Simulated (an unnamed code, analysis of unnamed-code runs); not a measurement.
# Charge state +3 of Ga_i (6-fold void) in GaN (P6_3mc), part 2 of 2

One charge state (+3) of a self-interstitial in GaN (P6_3mc), run in a cell of 72 host atoms with 1 Ga put in.

unnamed code; plane-wave PAW DFT, PBE; relaxation and single points of a defect supercell at fixed charge in a uniform background.

So far: Starting point; Relaxation, PBE.

### Step 2. Relaxation, PBE (continued)

Level of this step: plane-wave PAW DFT, PBE; relaxation of all atoms of a defect supercell at fixed charge in a uniform background; PAW set soft_1 (unnamed code).

Step by step:

| step | energy less that of the first step (eV) | largest force component (eV/Å) |
| --- | --- | --- |
| 1 | 0.0000 | 13.1898 |
| 2 | -6.9985 | 4.3386 |
| 3 | -9.3436 | 1.4263 |
| 4 | -9.7884 | 1.0255 |
| 5 | -10.0599 | 0.6622 |
| 6 | -10.2429 | 0.1584 |
| 7 | -10.2908 | 0.0463 |
| 8 | -10.2914 | 0.0106 |
| 9 | -10.2914 | 0.0012 |

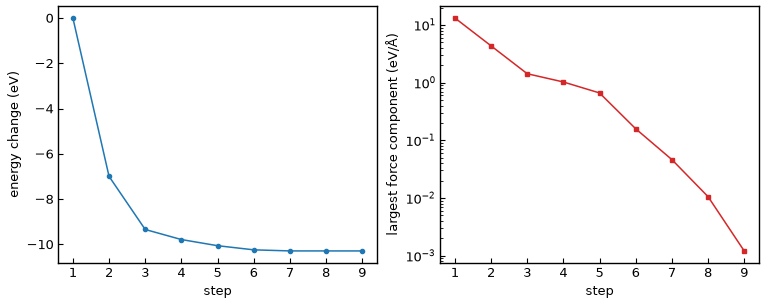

Energy and largest force along the relaxation.

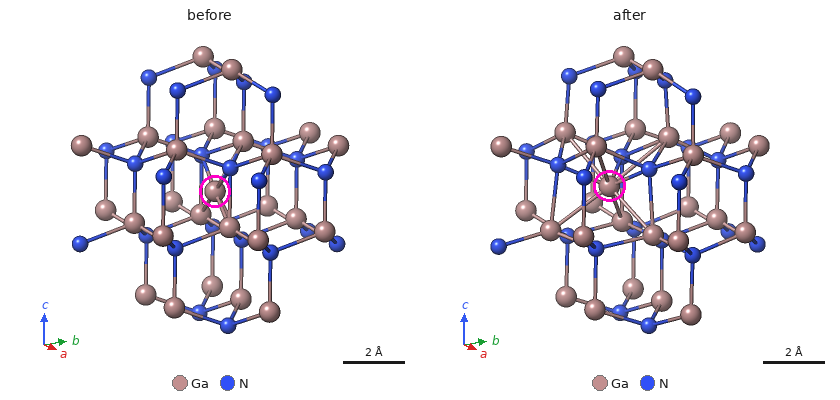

Before and after: the atoms that start within 5 Å of the centre. Ga73, which moves most, is ringed if it is among them.

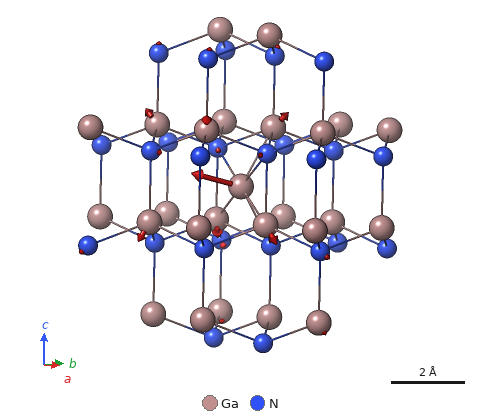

Displacements in the relaxation from the typed sites near the centre, exaggerated, the mean shift taken out; the longest in the cell stands for 0.92 Å.

The atoms that moved most (Å, from the sites as typed, ahead of the random displacement, the mean shift of all atoms taken out):

| atom | dx | dy | dz | length |
| --- | --- | --- | --- | --- |
| Ga73 | 0.000 | -0.898 | 0.218 | 0.924 |
| Ga41 | -0.126 | 0.085 | -0.217 | 0.265 |
| Ga65 | 0.126 | 0.085 | -0.217 | 0.265 |
| Ga33 | 0.000 | -0.133 | -0.217 | 0.255 |
| Ga66 | 0.000 | 0.178 | 0.163 | 0.241 |
| Ga34 | -0.144 | -0.070 | 0.163 | 0.228 |
| Ga58 | 0.144 | -0.070 | 0.163 | 0.228 |
| N44 | -0.067 | 0.051 | -0.059 | 0.102 |

The largest force component ends at 0.0012 eV/Å, within the tolerance of 0.01 eV/Å. The energy fell by 10.29 eV, counted from the randomly displaced start.

Neighbours of Ga73 at the end:

| atom | distance (Å) |
| --- | --- |
| N43 | 1.935 |
| N67 | 1.935 |
| N35 | 1.935 |
| Ga41 | 2.458 |
| Ga65 | 2.458 |
| Ga33 | 2.458 |
| Ga66 | 2.567 |
| Ga34 | 2.567 |
| Ga58 | 2.567 |
| N36 | 2.605 |
| N68 | 2.605 |
| N60 | 2.605 |

### Step 3. Single point

Defect states can disperse in a cell of this size, so the energy is taken again at a 2×2×2 shifted mesh, on the relaxed structure. This run also reports how far each state near the gap is spread.

The sampling is now a 2×2×2 shifted mesh.

Input file qp3.point/input.yaml:

```yaml
crystal:
  checkpoint: "../qp3.relax_smeared.run"
  host: checkpoint
total_charge: 3
basis:
  ecutwfc: 420
  xc_grid: 2
hamiltonian:
  xc: pbe
  pseudopotentials: { kind: paw, paw: { folder: soft_1 } }
kpoints:
  mp_grid: { grid: [2, 2, 2], shift: [0.5, 0.5, 0.5] }
scf:
  occupations: { method: fermi_dirac, width: 0.01 }
  max_iter: 60
output:
  forces: true
  eigenvalues: true
  charged_corrections:
    epsilon: [5.83, 5.83, 6.02]
    static_epsilon: [10.1, 10.1, 11.19]
    defect_position: [0.72109, 0.775513, 0.34375]
  eigenstates: { localisation: true }
  populations: true
  band_densities: [{ bands: [v1, v1] }, { bands: [c1, c1] }]
  write_density: true
  write_potential: true
  volumetric_format: npy
checkpoint:
  read: "../qp3.relax_smeared.run"
  write: "../qp3.point.run"
  compress: false
  write_wavefunctions: false
  write_every: 100000
```

The run is started by

```
dft run input.yaml --threads 4 --pin off --max-ram 11304MiB --backend cpu --events-out ev --progress --plain --runs-dir out
```

Numbers of over 12 decimals in the logs are rounded to 6 here.

The log of the run:

```text
[...]
Warning: the atoms were moved onto the symmetric positions of the space group found under crystal.symmetry.tolerance 1.0e-5 (fractional; [...]
Warning: crystal.symmetry: narrowed to the stabiliser of the k-point mesh — unitary ops 6 → 2; [...]
Warning: checkpoint.read: the run can stay near the saved state's solution: 31 site(s) moved relative to the saved geometry (max |Δs| = 2.923e-6 fractional); [...]
crystal.checkpoint: the structure is that of <dir>, a `relax` run, at its step 9: its result, under pbe at a charge of 3 e; 73 atoms read, 0 with a starting moment; crystal.structure_sha256 for this input is
[...]
Crystal: 73 atoms, lattice volume = 846.773 Å³
Basis set: ecut = 420 eV, 16529 PW (Γ), exchange–correlation on 144×144×144 points (8 copies of the dense FFT grid, shifted against one another)
Bands: 402, of which v1, the nominal top of the filled ones, is band 329 counted from 1 (328 counted from 0)
Symmetry: 2 space group operations
k-points: 3 of 8 (time reversal used)
[...]
iter 1 solved again at ethr=4.52e-5 eV; its pass at ethr=3.10e-3 eV (dr2=2.98e-1 eV) is discarded
[...]
SCF iter   8: F=-153855.485625 eV  HF=-153855.485625 eV  |F-HF|=5.46e-8  |Δ(HF+E_count)|=   2.96e-7  Δρ=3.63e-6  dr2=8.79e-8  ethr=1.52e-11  ⟨swp⟩=6.0  Hψ=8281  notcnv=0
SCF 1 converged in 8 iterations: F = -153855.485625 eV  dr2 = 8.79e-8
[...]
SCF converged after 8 iterations
Free energy (F): -153855.485625 eV
[...]
Internal energy: -153855.485625 eV  (E = F + TS)
E sigma→0 (E₀):  -153855.485625 eV
Fermi energy:    10.491368 eV
[...]
--- Forces (eV/Å), atoms counted from 1 ---
  atom   1  Ga    -0.00532656     0.00307529    -0.01463966
  atom   2  Ga     0.01955387    -0.01128943    -0.01322893
  [... 32 atoms left out ...]
  atom  35  N     -0.00051159    -0.19962793     0.08574605
  atom  36  N     -0.06683248    -0.03644477     0.03230369
  [... 4 atoms left out ...]
  atom  41  Ga    -0.02777473     0.01603575     0.00720903
  [... 1 atom left out ...]
  atom  43  N     -0.17316274     0.09997555     0.08595535
  [... 16 atoms left out ...]
  atom  60  N      0.06422785    -0.03708196     0.03433012
  [... 4 atoms left out ...]
  atom  65  Ga     0.02850744     0.01705586     0.00873998
  atom  66  Ga     0.00107407     0.01870741    -0.02518533
  atom  67  N      0.17262707     0.10025701     0.08574605
  atom  68  N     -0.00185414     0.07610101     0.03230369
  [... 4 atoms left out ...]
  atom  73  Ga     0.00383329    -0.00221315    -0.11438410
  max |Σ_I F_I| component: 1.08e-4 eV/Å
[...]
F Makov-Payne    = n/a  (the rows are of the electrons' constant alone; dft place-levels tells what screens the charge)
[...]
--- Band table (eV) ---
[...]
[... further k-points left out ...]
--- Löwdin populations: 73 sites ---
  site symbol       q [e]
     0     Ga     12.1666
     1     Ga     12.1740
  [... 32 atoms left out ...]
    34      N      5.7273
    35      N      5.7234
  [... 4 atoms left out ...]
    40     Ga     12.1807
  [... 1 atom left out ...]
    42      N      5.7271
  [... 16 atoms left out ...]
    59      N      5.7233
  [... 4 atoms left out ...]
    64     Ga     12.1806
    65     Ga     12.1671
    66      N      5.7273
    67      N      5.7234
  [... 4 atoms left out ...]
    72     Ga     12.1934
  spilling = 0.001520 (of n_electrons = 658.000000)
--- Band densities, each state counted as filled ---
  window                                       electrons  max residual (eV)  cut levels
  bands: [v1, v1]                               2.000000            6.7e-10           0
  bands: [c1, c1]                               2.000000             5.3e-5           0
```

The job ended after 1.8 min (4 threads of Arm Neoverse V1, shared host; peak memory 4.6 GiB; 7 min of CPU time).

Under PBE at a 2×2×2 shifted mesh the largest force component on this structure is 0.20 eV/Å, so it isn't at rest in these settings.

From eigenstates.tsv, first k-point; energies on the run's zero. The participation number counts the atoms that a state is spread over, of 73; bands count from 0.

| spin | band | energy (eV) | occupation | participation | largest share on | share |
| --- | --- | --- | --- | --- | --- | --- |
| both | 323 | 8.871 | 2.00 | 38.3 | N71 | 0.05 |
| both | 324 | 8.934 | 2.00 | 38.5 | N48 | 0.05 |
| both | 325 | 8.947 | 2.00 | 41.7 | N47 | 0.05 |
| both | 326 | 8.981 | 2.00 | 39.5 | N63 | 0.04 |
| both | 327 | 9.173 | 2.00 | 43.1 | N4 | 0.04 |
| both | 328 | 9.244 | 2.00 | 36.0 | N7 | 0.05 |
| both | 329 | 11.830 | 0.00 | 10.2 | Ga73 | 0.26 |
| both | 330 | 12.784 | 0.00 | 62.1 | Ga73 | 0.04 |
| both | 331 | 13.292 | 0.00 | 47.2 | N67 | 0.05 |
| both | 332 | 13.412 | 0.00 | 53.4 | Ga41 | 0.05 |
| both | 333 | 13.597 | 0.00 | 59.2 | Ga58 | 0.04 |

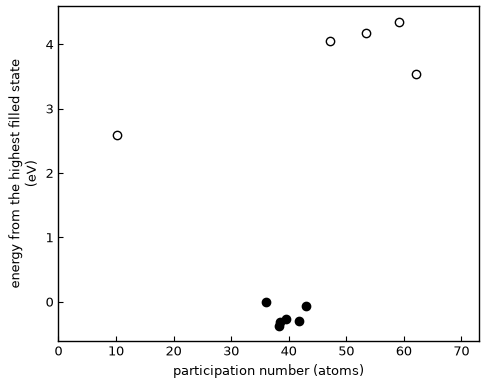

States next to the filling edge at the first k-point: energy against spread. Filled marks are occupied, open marks empty.

Under PBE at the first k-point of a 2×2×2 shifted mesh, the highest filled state is spread over 36 of 73 atoms, and the lowest empty one, 2.59 eV above it, is spread over 10 of 73 atoms.

Löwdin populations of the atoms near the centre, and their excess over far atoms of the same element, which can also hold differences between inequivalent host sites (the log counts sites from 0):

| atom | distance from the centre (Å) | electrons | excess |
| --- | --- | --- | --- |
| Ga73 | 0.92 | 12.193 | 0.021 |
| N67 | 1.82 | 5.727 | -0.014 |
| N43 | 1.83 | 5.727 | -0.014 |
| N68 | 1.88 | 5.723 | -0.018 |
| Ga65 | 2.11 | 12.181 | 0.008 |
| Ga41 | 2.12 | 12.181 | 0.008 |
| Ga66 | 2.12 | 12.167 | -0.006 |
| N35 | 2.85 | 5.727 | -0.014 |

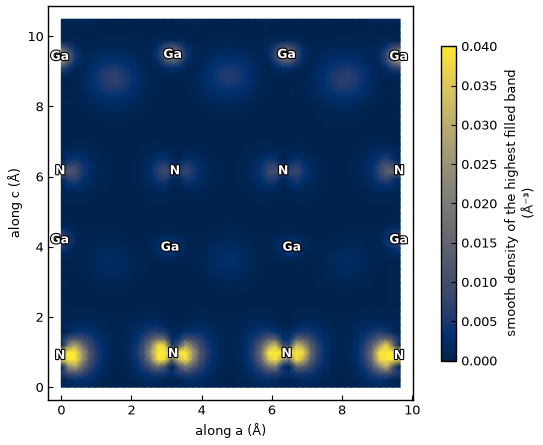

Smooth density of the highest filled band in the ac plane at fractional y = 0.776, through the centre, with atoms of Ga and N within 0.45 Å of it.

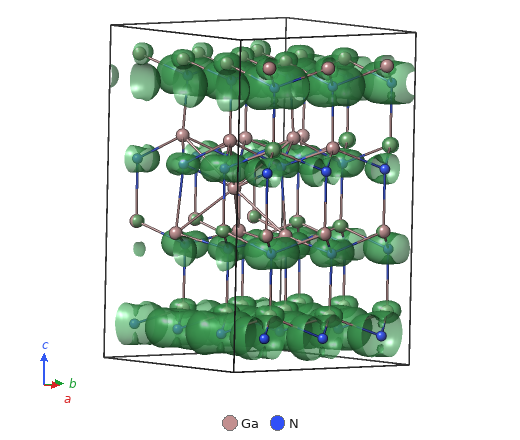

Surface of smooth density of the highest filled band = 0.0055 Å⁻³, which holds about 70 % of the integral of its size.

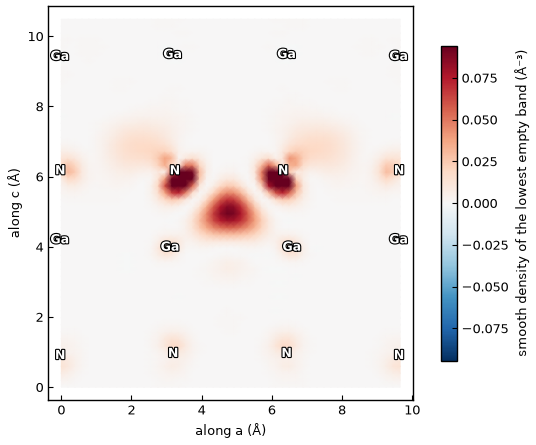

Smooth density of the lowest empty band in the ac plane at fractional y = 0.776, through the centre, with atoms of Ga and N within 0.45 Å of it.

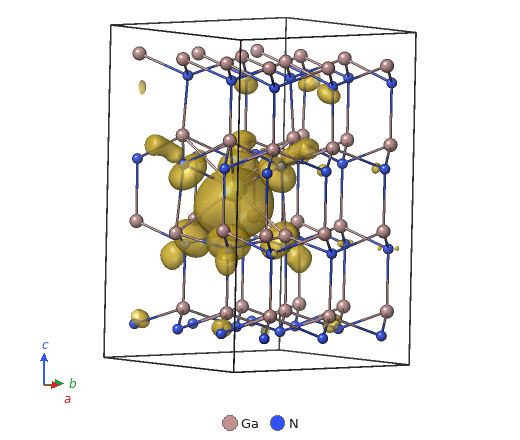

Surfaces of smooth density of the lowest empty band = ±0.022 Å⁻³, which hold about 50 % of the integral of its size. The two colours are the two signs.

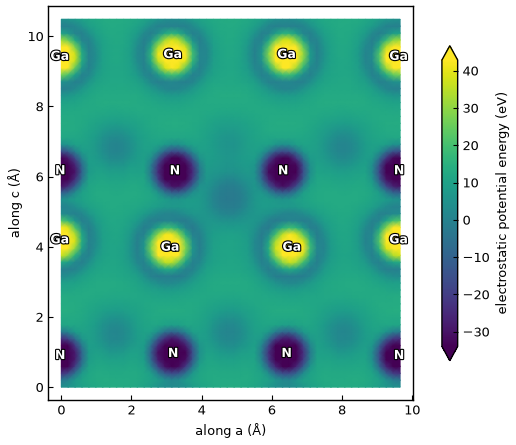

Electrostatic potential energy in the ac plane at fractional y = 0.776, through the centre, with atoms of Ga and N within 0.45 Å of it. With pseudopotentials it is smooth inside the atoms' cores, unlike the true potential.

From the caveats of place-levels on the PBE run of this state at a 2×2×2 shifted mesh, each cut to its opening words:

- charge +3: it parts from the run at its places by a charge that spreads by about 2.3 Å along one vector (1.4 Å or more is wide), by its potential at epsilon [5.83, 5.83, [...]
- charge +3: its displacements don't fall off away from the defect: farther atoms stand 0.027 Å off the host's places

### Step 4. What came out

- charge: +3
- total moment: none, the run has no spin polarisation
- energy gained in the first finished relaxation of this state as set up: 10.29 eV, from the start as set up
- largest displacement from the places given at the start: 0.92 Å
- neighbours of Ga73: N 1.93, N 1.93, N 1.93, Ga 2.46, Ga 2.46, Ga 2.46 Å
- highest filled state at the first k-point: spread over 36 of 73 atoms
- lowest empty state at the first k-point: 2.59 eV above it, spread over 10 of 73 atoms

In words: At charge +3 the cell relaxes by 10.29 eV from its start (a figure that depends in part on that start) in its first finished relaxation; after the last one (PBE) atoms stand up to 0.92 Å from the places given at the start; at the first k-point the highest filled state is spread over 36 of 73 atoms and the lowest empty one lies 2.59 eV above it. place-levels (PBE) holds charge +3 at 0 μB, and puts (+3/+2) at 1.15 eV above the valence top, with a gap of 1.71 eV. The energy fell by 10.291 eV from the randomly displaced start; against the sites as typed, Ga73 ends farthest off, by 0.92 Å, once the mean shift is taken out. Ga73 ends 0.92 Å from where it was put, so the defect's name tells the start alone. Against a neutral run at the same places, place-levels reads the difference in charge as wide (2.29 Å where it is widest against the cell, wide from 1.45 Å); the carrier so read can be that of either run. What this leaves open: PBE makes the gap too small and tends to spread out bound carriers; force components of up to 0.20 eV/Å remain in a run at the final settings.

[Logs are printed without paths, hosts, clocks, repeated set-up lines and the standing remarks that a program may print on its own settings, such as how far it seeks lower states.]

[Hosts, paths, dates, database ids (printed as entryN), source tags and the programs' standing remarks are cut or masked in the printed files.]

[A defect's name tells the site on which it was built; relaxed atoms can leave that site.]

[For some hosts the program warned that the k-mesh of the response run may be too coarse for force constants and the static dielectric constant; such warnings are not shown here.]
